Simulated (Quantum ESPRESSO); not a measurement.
**GaSb: band edges against volume**

How do the gap and the masses of GaSb follow its volume? The cell was relaxed beforehand at this level; its volume lies 4.5 % over that of the starting entry.

Calculated with Quantum ESPRESSO 7.5; DFT PBE, scalar-relativistic, plane waves, PseudoDojo norm-conserving pseudopotentials, table sr-pbe-0.4.1-standard.

The database entry behind the starting cell differs from later determinations by our own check (about 0.4 % long), so it need not match the best structure at ambient conditions.

## Step 1: The starting structure

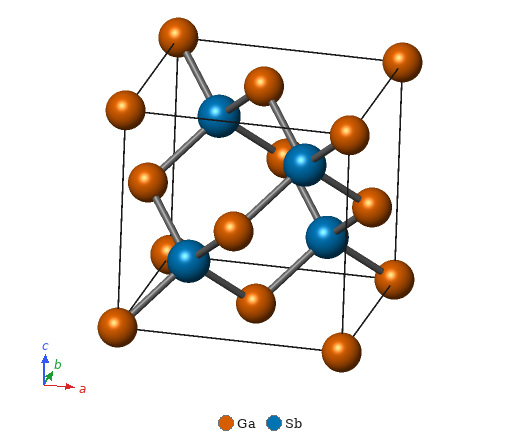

The starting structure, seen slightly off an axis (gallium orange, antimony blue). This picture shows the conventional cell, with its axes. Bonds to atoms that aren't drawn are left out. Some periodic images of atoms are drawn too.

Structure file:

```cif
data_structure
_symmetry_space_group_name_H-M 'P 1'
_symmetry_Int_Tables_number 1
_cell_length_a 4.3898
_cell_length_b 4.3898
_cell_length_c 4.3898
_cell_angle_alpha 60.000
_cell_angle_beta 60.000
_cell_angle_gamma 60.000
_cell_volume 59.82
loop_
_atom_site_label
_atom_site_type_symbol
_atom_site_fract_x
_atom_site_fract_y
_atom_site_fract_z
_atom_site_occupancy
Ga1 Ga 0.00000 0.00000 0.00000 1
Sb2 Sb 0.75000 0.75000 0.75000 1
```

## Step 2: Ground state

The ground state of the cell from which the strained cells are made.

scf.in

```
&CONTROL
  calculation = 'scf'
  prefix      = 'x'
  outdir      = './tmp'
  pseudo_dir  = './pseudo'
  tprnfor     = .true.
  tstress     = .true.
/
&SYSTEM
  ibrav       = 0
  nat         = 2
  ntyp        = 2
  ecutwfc     = 80.0
  occupations = 'smearing'
  smearing    = 'mv'
  degauss     = 0.02
/
&ELECTRONS
  conv_thr         = 1.0d-12
  mixing_beta      = 0.7
  electron_maxstep = 100
/
ATOMIC_SPECIES
 Ga     69.7230  Ga.upf
 Sb    121.7600  Sb.upf
CELL_PARAMETERS angstrom
     0.000000000    3.104072169    3.104072169
     3.104072169    0.000000000    3.104072169
     3.104072169    3.104072169    0.000000000
ATOMIC_POSITIONS crystal
 Ga     0.000000000   0.000000000   0.000000000
 Sb     0.750000000   0.750000000   0.750000000
K_POINTS automatic
 8 8 8 0 0 0
```

Command:

```console
OMP_NUM_THREADS=1 mpirun -n 4 pw.x -nk 4 -in scf.in > scf.out
```

The program printed:

```text
Program PWSCF v.7.5

     This program is part of the open-source Quantum ESPRESSO suite
     for quantum simulation of materials; please cite
         "P. Giannozzi et al., J. Phys.:Condens. Matter 21 395502 (2009);
         "P. Giannozzi et al., J. Phys.:Condens. Matter 29 465901 (2017);
         "P. Giannozzi et al., J. Chem. Phys. 152 154105 (2020);
     in publications or presentations arising from this work. More details at

[...]
Computing stress (Cartesian axis) and pressure

          total   stress  (Ry/bohr**3)                   (kbar)     P=        1.18
   0.00000802  -0.00000000  -0.00000000            1.18       -0.00       -0.00
  -0.00000000   0.00000802  -0.00000000           -0.00        1.18       -0.00
  -0.00000000  -0.00000000   0.00000802           -0.00       -0.00        1.18

     Writing all to output data dir ./tmp/x.save/ :
     XML data file, charge density, pseudopotentials, collected wavefunctions

   JOB DONE.
[key lines of the parts left out:]
!    total energy              =    -334.87908012 Ry
the Fermi energy is     7.7387 ev
convergence has been achieved in  10 iterations
```

Elapsed: 15 s, on 4 MPI ranks of Arm Neoverse V1, shared host; peak memory 0.09 GiB; 60 s of CPU time.

Numbers from this step:

```yaml
free_energy: -4556.2620 eV
energy_per_atom: -2278.1310 eV
volume_per_atom: 29.91 Å³
pressure: 0.118 GPa
gap_on_the_ground_state_mesh: 0 eV
```

The run ends at a pressure of 0.12 GPa.

## Step 3: Cell, V/V0 = 1

The unstrained member of the series.

scf.in: that of step 2 with these lines changed.

```diff
@@ -14,7 +14,7 @@
   occupations = 'smearing'
-  smearing    = 'mv'
-  degauss     = 0.02
+  smearing    = 'gaussian'
+  degauss     = 0.001
 /
 &ELECTRONS
-  conv_thr         = 1.0d-12
+  conv_thr         = 1.0d-10
   mixing_beta      = 0.7
```

The program printed:

```text
[banner, memory and clock lines left out]
Program PWSCF v.7.5

     Message from routine setup:
     using ibrav=0 with symmetry is DISCOURAGED, use correct ibrav instead

     G-vector sticks info

     bravais-lattice index     =            0
     lattice parameter (alat)  =       8.2956  a.u.
     unit-cell volume          =     403.6659 (a.u.)^3
     number of atoms/cell      =            2
     number of atomic types    =            2
[...]
Total force =     0.000000     Total SCF correction =     0.000000

     Computing stress (Cartesian axis) and pressure

          total   stress  (Ry/bohr**3)                   (kbar)     P=        1.22
   0.00000829  -0.00000000  -0.00000000            1.22       -0.00       -0.00
  -0.00000000   0.00000829  -0.00000000           -0.00        1.22       -0.00
  -0.00000000  -0.00000000   0.00000829           -0.00       -0.00        1.22

     XML data file, charge density, pseudopotentials, collected wavefunctions
[key lines of the parts left out:]
!    total energy              =    -334.87923761 Ry
the Fermi energy is     7.7427 ev
convergence has been achieved in   9 iterations
```

Elapsed: 14 s, on 4 MPI ranks; peak memory 0.09 GiB; 55 s of CPU time.

The pressure is 0.12 GPa.

The run ends at a pressure of 0.12 GPa.

## Step 4: Cell, V/V0 = 0.98

The volume is imposed; shape and ions relax where symmetry leaves them free.

The cell differs from the one that the last finished run ended in (a 4.390 → 4.360 Å, b 4.390 → 4.360 Å, c 4.390 → 4.360 Å).

scf.in: that of step 3 with these lines changed.

```diff
@@ -26,5 +26,5 @@
 CELL_PARAMETERS angstrom
-     0.000000000    3.104072169    3.104072169
-     3.104072169    0.000000000    3.104072169
-     3.104072169    3.104072169    0.000000000
+     0.000000000    3.083238842    3.083238842
+     3.083238842    0.000000000    3.083238842
+     3.083238842    3.083238842    0.000000000
 ATOMIC_POSITIONS crystal
```

The program printed:

```text
[banner, memory and clock lines left out]
Program PWSCF v.7.5

     Message from routine setup:
     using ibrav=0 with symmetry is DISCOURAGED, use correct ibrav instead

     G-vector sticks info

     bravais-lattice index     =            0
     lattice parameter (alat)  =       8.2399  a.u.
     unit-cell volume          =     395.5925 (a.u.)^3
     number of atoms/cell      =            2
     number of atomic types    =            2
[...]
Total force =     0.000000     Total SCF correction =     0.000000

     Computing stress (Cartesian axis) and pressure

          total   stress  (Ry/bohr**3)                   (kbar)     P=       10.95
   0.00007444   0.00000000  -0.00000000           10.95        0.00       -0.00
   0.00000000   0.00007444  -0.00000000            0.00       10.95       -0.00
  -0.00000000  -0.00000000   0.00007444           -0.00       -0.00       10.95

     XML data file, charge density, pseudopotentials, collected wavefunctions
[key lines of the parts left out:]
!    total energy              =    -334.87887060 Ry
the Fermi energy is     8.0082 ev
convergence has been achieved in   8 iterations
```

The job ended after 12 s (4 MPI ranks; peak memory 0.16 GiB; 49 s of CPU time).

The pressure is 1.09 GPa.

The run ends at a pressure of 1.09 GPa.

## Step 5: Cell, V/V0 = 1.02

The cell differs from the one that the last finished run ended in (a 4.360 → 4.419 Å, b 4.360 → 4.419 Å, c 4.360 → 4.419 Å).

scf.in: that of step 4 with these lines changed.

```diff
@@ -26,5 +26,5 @@
 CELL_PARAMETERS angstrom
-     0.000000000    3.083238842    3.083238842
-     3.083238842    0.000000000    3.083238842
-     3.083238842    3.083238842    0.000000000
+     0.000000000    3.124629537    3.124629537
+     3.124629537    0.000000000    3.124629537
+     3.124629537    3.124629537    0.000000000
 ATOMIC_POSITIONS crystal
```

The program printed:

```text
[banner, memory and clock lines left out]
Program PWSCF v.7.5

     Message from routine setup:
     using ibrav=0 with symmetry is DISCOURAGED, use correct ibrav instead

     G-vector sticks info

     bravais-lattice index     =            0
     lattice parameter (alat)  =       8.3505  a.u.
     unit-cell volume          =     411.7392 (a.u.)^3
     number of atoms/cell      =            2
     number of atomic types    =            2
[...]
Total force =     0.000000     Total SCF correction =     0.000000

     Computing stress (Cartesian axis) and pressure

          total   stress  (Ry/bohr**3)                   (kbar)     P=       -7.42
  -0.00005046   0.00000000   0.00000000           -7.42        0.00        0.00
   0.00000000  -0.00005046   0.00000000            0.00       -7.42        0.00
  -0.00000000   0.00000000  -0.00005046           -0.00        0.00       -7.42

     XML data file, charge density, pseudopotentials, collected wavefunctions
[key lines of the parts left out:]
!    total energy              =    -334.87909928 Ry
the Fermi energy is     7.4880 ev
convergence has been achieved in   8 iterations
```

Run time: 12 s. Hardware: 4 MPI ranks; peak memory 0.16 GiB.

The pressure is -0.74 GPa.

The run ends at a pressure of -0.74 GPa.

## Step 6: Cell, V/V0 = 0.96

The cell differs from the one that the last finished run ended in (a 4.419 → 4.330 Å, b 4.419 → 4.330 Å, c 4.419 → 4.330 Å).

scf.in: that of step 5 with these lines changed.

```diff
@@ -26,5 +26,5 @@
 CELL_PARAMETERS angstrom
-     0.000000000    3.124629537    3.124629537
-     3.124629537    0.000000000    3.124629537
-     3.124629537    3.124629537    0.000000000
+     0.000000000    3.062120105    3.062120105
+     3.062120105    0.000000000    3.062120105
+     3.062120105    3.062120105    0.000000000
 ATOMIC_POSITIONS crystal
```

The program printed:

```text
[banner, memory and clock lines left out]
Program PWSCF v.7.5

     Message from routine setup:
     using ibrav=0 with symmetry is DISCOURAGED, use correct ibrav instead

     G-vector sticks info

     bravais-lattice index     =            0
     lattice parameter (alat)  =       8.1834  a.u.
     unit-cell volume          =     387.5192 (a.u.)^3
     number of atoms/cell      =            2
     number of atomic types    =            2
[...]
Total force =     0.000000     Total SCF correction =     0.000000

     Computing stress (Cartesian axis) and pressure

          total   stress  (Ry/bohr**3)                   (kbar)     P=       21.32
   0.00014490  -0.00000000   0.00000000           21.32       -0.00        0.00
  -0.00000000   0.00014490   0.00000000           -0.00       21.32        0.00
   0.00000000   0.00000000   0.00014490            0.00        0.00       21.32

     XML data file, charge density, pseudopotentials, collected wavefunctions
[key lines of the parts left out:]
!    total energy              =    -334.87794033 Ry
the Fermi energy is     8.2935 ev
convergence has been achieved in   8 iterations
```

The job ended after 12 s (4 MPI ranks; peak memory 0.17 GiB).

The pressure is 2.13 GPa.

The run ends at a pressure of 2.13 GPa.

## Step 7: Band edges, V/V0 = 0.96

Central differences along 13 directions give the curvature at each extremum. Two step lengths are used, which the caption names.

bands.in

```
&CONTROL
  verbosity = 'high'
  calculation = 'bands'
  prefix      = 'x'
  outdir      = './tmp'
  pseudo_dir  = './pseudo'
/
&SYSTEM
  nbnd = 22
  ibrav       = 0
  nat         = 2
  ntyp        = 2
  ecutwfc     = 80.0
  occupations = 'smearing'
  smearing    = 'gaussian'
  degauss     = 0.001
/
&ELECTRONS
  diago_full_acc = .true.
  diago_thr_init = 1.0d-9
  conv_thr         = 1.0d-10
  mixing_beta      = 0.7
  electron_maxstep = 100
/
ATOMIC_SPECIES
 Ga     69.7230  Ga.upf
 Sb    121.7600  Sb.upf
CELL_PARAMETERS angstrom
     0.000000000    3.062120105    3.062120105
     3.062120105    0.000000000    3.062120105
     3.062120105    3.062120105    0.000000000
ATOMIC_POSITIONS crystal
 Ga     0.000000000   0.000000000   0.000000000
 Sb     0.750000000   0.750000000   0.750000000
K_POINTS crystal
 212
   0.000000000  0.000000000  0.000000000 1
   0.000000000  0.003898812  0.003898812 1
   0.003898812  0.000000000  0.003898812 1
   0.003898812  0.003898812  0.000000000 1
   0.002756877  0.002756877  0.005513753 1
  -0.002756877  0.002756877  0.000000000 1
   0.002756877  0.005513753  0.002756877 1
  -0.002756877  0.000000000  0.002756877 1
      [... 204 more points cut here ...]
```

Command:

```console
OMP_NUM_THREADS=1 mpirun -n 4 pw.x -nk 4 -in bands.in > bands.out
```

The program printed:

```text
[banner, memory and clock lines left out]
Program PWSCF v.7.5

     Atomic positions and unit cell read from directory:
     ./tmp/x.save/

     Message from routine setup:
     using ibrav=0 with symmetry is DISCOURAGED, use correct ibrav instead

     G-vector sticks info

     bravais-lattice index     =            0
     lattice parameter (alat)  =       8.1834  a.u.
     unit-cell volume          =     387.5192 (a.u.)^3
     number of atoms/cell      =            2
     number of atomic types    =            2
     number of electrons       =        28.00
[...]
k = 0.0000 0.0055-0.0000 (  4645 PWs)   bands (ev):

[...]
11.0795  11.0795  14.1289  17.0238  17.0308  17.8616

          k =-0.0000 0.0000 0.0055 (  4645 PWs)   bands (ev):

[...]
11.0795  11.0795  14.1289  17.0238  17.0308  17.8616

     [... levels at further points cut ...]
          k = 0.0119-0.0119-0.0119 (  4654 PWs)   bands (ev):

   -20.5372 -20.5372 -20.5372 -20.5194 -20.5194  -6.7347  -6.7345  -6.7345
    -6.6863  -6.6863  -3.1718   8.0409   8.2759   8.2759   8.5222  11.0858
    11.0858  11.0867  14.1456  16.9866  16.9866  17.8446

     XML data file, pseudopotentials, collected wavefunctions
```

Run time: 79 s. Hardware: 4 MPI ranks; peak memory 0.17 GiB; 5.3 min of CPU time.

Principal masses from central differences at 0.008 and 0.03 1/Å; none where several bands meet, where no mass tensor could be fitted or where the gap at the point is too small for a parabola; 0.04 and 0.08 1/Å away from Γ, extrapolated to zero step, since the plane-wave count jumps with k. Band extrema:

```tsv
band	point	k1	k2	k3	valleys in the zone	degeneracy	E - E_VBM (eV)	direct gap there (eV)	m1 (m_e)	m2 (m_e)	m3 (m_e)	DOS mass of one valley (m_e)	conductivity mass (m_e)	non-parabolicity (1/eV)
conduction	Γ	0	0	0	1	1	0.017	0.017	-	-	-	-	-	-
conduction	L	0	0	0.5	4	1	0.405	1.549	0.0811	0.0811	1.59	0.218	0.119	0.45
conduction	Γ-X 0.83	0	0.4167	0.4167	6	1	0.8831	3.334	0.198	0.198	1.29	0.37	0.276	-
valence	Γ	0	0	0	1	3	0	0.017	-	-	-	-	-	-
```

The gap is 0.017 eV. Spin–orbit coupling, left out, would remix the top valence bands.

## Step 8: Cell, V/V0 = 1.04

The cell differs from the one that the last finished run ended in (a 4.330 → 4.448 Å, b 4.330 → 4.448 Å, c 4.330 → 4.448 Å).

scf.in: that of step 6 with these lines changed.

```diff
@@ -26,5 +26,5 @@
 CELL_PARAMETERS angstrom
-     0.000000000    3.062120105    3.062120105
-     3.062120105    0.000000000    3.062120105
-     3.062120105    3.062120105    0.000000000
+     0.000000000    3.144919908    3.144919908
+     3.144919908    0.000000000    3.144919908
+     3.144919908    3.144919908    0.000000000
 ATOMIC_POSITIONS crystal
```

Command:

```console
OMP_NUM_THREADS=1 mpirun -n 4 pw.x -nk 4 -in scf.in > scf.out
```

The program printed:

```text
[banner, memory and clock lines left out]
Program PWSCF v.7.5

     Message from routine setup:
     using ibrav=0 with symmetry is DISCOURAGED, use correct ibrav instead

     G-vector sticks info

     bravais-lattice index     =            0
     lattice parameter (alat)  =       8.4047  a.u.
     unit-cell volume          =     419.8125 (a.u.)^3
     number of atoms/cell      =            2
     number of atomic types    =            2
[...]
Total force =     0.000000     Total SCF correction =     0.000000

     Computing stress (Cartesian axis) and pressure

          total   stress  (Ry/bohr**3)                   (kbar)     P=      -15.14
  -0.00010293   0.00000000   0.00000000          -15.14        0.00        0.00
   0.00000000  -0.00010293   0.00000000            0.00      -15.14        0.00
   0.00000000   0.00000000  -0.00010293            0.00        0.00      -15.14

     XML data file, charge density, pseudopotentials, collected wavefunctions
[key lines of the parts left out:]
!    total energy              =    -334.87851121 Ry
the Fermi energy is     7.2436 ev
convergence has been achieved in   9 iterations
```

Elapsed: 14 s, on 4 MPI ranks; peak memory 0.17 GiB.

The pressure is -1.51 GPa.

The run ends at a pressure of -1.51 GPa.

## Step 9: Cell, V/V0 = 0.94

The cell differs from the one that the last finished run ended in (a 4.448 → 4.300 Å, b 4.448 → 4.300 Å, c 4.448 → 4.300 Å).

scf.in: that of step 8 with these lines changed.

```diff
@@ -26,5 +26,5 @@
 CELL_PARAMETERS angstrom
-     0.000000000    3.144919908    3.144919908
-     3.144919908    0.000000000    3.144919908
-     3.144919908    3.144919908    0.000000000
+     0.000000000    3.040705977    3.040705977
+     3.040705977    0.000000000    3.040705977
+     3.040705977    3.040705977    0.000000000
 ATOMIC_POSITIONS crystal
```

The program printed:

```text
[banner, memory and clock lines left out]
Program PWSCF v.7.5

     Message from routine setup:
     using ibrav=0 with symmetry is DISCOURAGED, use correct ibrav instead

     G-vector sticks info

     bravais-lattice index     =            0
     lattice parameter (alat)  =       8.1262  a.u.
     unit-cell volume          =     379.4459 (a.u.)^3
     number of atoms/cell      =            2
     number of atomic types    =            2
[...]
Total force =     0.000000     Total SCF correction =     0.000000

     Computing stress (Cartesian axis) and pressure

          total   stress  (Ry/bohr**3)                   (kbar)     P=       33.31
   0.00022642  -0.00000000  -0.00000000           33.31       -0.00       -0.00
  -0.00000000   0.00022642   0.00000000           -0.00       33.31        0.00
  -0.00000000   0.00000000   0.00022642           -0.00        0.00       33.31

     XML data file, charge density, pseudopotentials, collected wavefunctions
[key lines of the parts left out:]
!    total energy              =    -334.87641417 Ry
the Fermi energy is     8.6628 ev
convergence has been achieved in   8 iterations
```

Elapsed: 12 s, on 4 MPI ranks; peak memory 0.17 GiB.

The pressure is 3.33 GPa.

The run ends at a pressure of 3.33 GPa.

(Continued in part 2 of 2.)

[Launcher and loader lines and one remark on files are left out of these logs.]

[Logs are printed without paths, hosts, clocks, repeated set-up lines and the standing remarks that a program may print on its own settings, such as how far it seeks lower states.]

[Hosts, paths, dates, database ids (printed as entryN), source tags and the programs' standing remarks are cut or masked in the printed files.]
